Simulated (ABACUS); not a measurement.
ScCo₃C

The calculation's input:

```
INPUT_PARAMETERS
suffix              ScCo3C
calculation         scf
basis_type          pw
pseudo_dir          ./
symmetry            1
dft_functional      pbe
ecutwfc             97
pseudo_rcut         10
nspin               2
nbands              43
ks_solver           dav
smearing_method     fd
smearing_sigma      0.00367493
scf_thr             1e-08
scf_nmax            100
mixing_type         broyden
mixing_beta         0.4
cal_force           1
cal_stress          1
out_chg             1
out_pot             2
out_elf             1
```

Run with:

```sh
OMP_NUM_THREADS=1 mpirun -np 4 abacus > log
```

Below, planes, directions and counts refer to the conventional cell (a = 3.78 Å, b = 3.78 Å, c = 3.78 Å, α = 90.00°, β = 90.00°, γ = 90.00°).

Space group P1; a structure from a database of computed crystals, not necessarily the ambient phase; changed on purpose from its base cell (atoms moved at random by about 0.05 A); not relaxed (largest force 0.7 eV/Å); computed pressure about 5 GPa in this cell; spin-polarised, but the moments vanished.

The calculation used ABACUS Kohn-Sham DFT of a periodic cell, PBE, PseudoDojo NC SR 0.4.1 PBE standard in ABACUS 3.10.1.

Core electrons are replaced by pseudopotentials, and the valence fields are smoothed inside the atomic spheres.

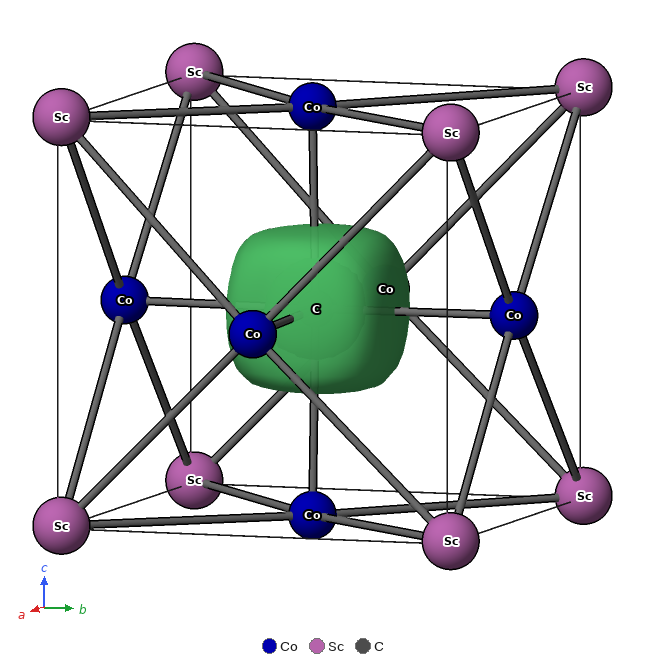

Figure 1. Isosurface of the electron localisation function at 0.6 (green), seen slightly off an axis. Only the valence region is drawn (cores and ρ < 0.01 e/Å³ removed). Sticks mark near contacts.

Where are the electrons localised?

Answer. At this value the surface marks out one region wrapped around C (its valence shell), counted in one cell of 5 atoms. Regions shared between cells count once. Profiles from the grid: Co–C (1.85 Å): the ELF peaks at about 0.75 in the valence shell of C, 0.6 Å from its nucleus, and is about 0.30 at the midpoint. Sc–Co (2.60 Å): the ELF is about 0.20 at the midpoint (no shared electron pair shows on this line).

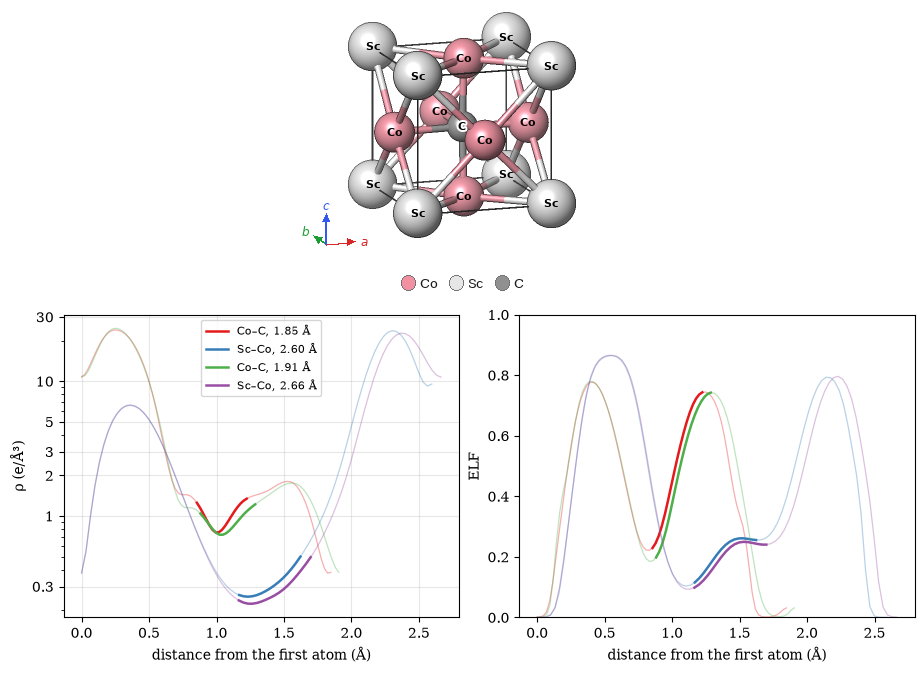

Figure 2. Valence pseudo-density and ELF along straight lines between neighbouring atoms. Thin, pale parts lie inside the atomic spheres. The structure is drawn too.

Compare the contacts.

Answer. Co–C (1.85 Å): the density is about 0.95 e/Å³ at the midpoint; the ELF peaks at about 0.75 in the valence shell of C, 0.6 Å from its nucleus, and is about 0.30 at the midpoint.
Sc–Co (2.60 Å): ρ is about 0.26 e/Å³ halfway; the ELF is about 0.20 at the midpoint: no shared electron pair shows on this line.
Co–C (1.91 Å): ρ at the midpoint is about 0.84 e/Å³; the ELF peaks at about 0.75 in the valence shell of C, 0.6 Å from its nucleus, and is about 0.30 at the midpoint.
Sc–Co (2.66 Å): the density is about 0.23 e/Å³ at the midpoint; the ELF is about 0.20 at the midpoint (no shared electron pair shows on this line).

Run time: the PBE single point behind this (5 atoms in its input) needed 11 min (wall time) on 4 MPI ranks of Intel Xeon Platinum 8259CL (Skylake/Cascade Lake). The host was shared with other jobs.
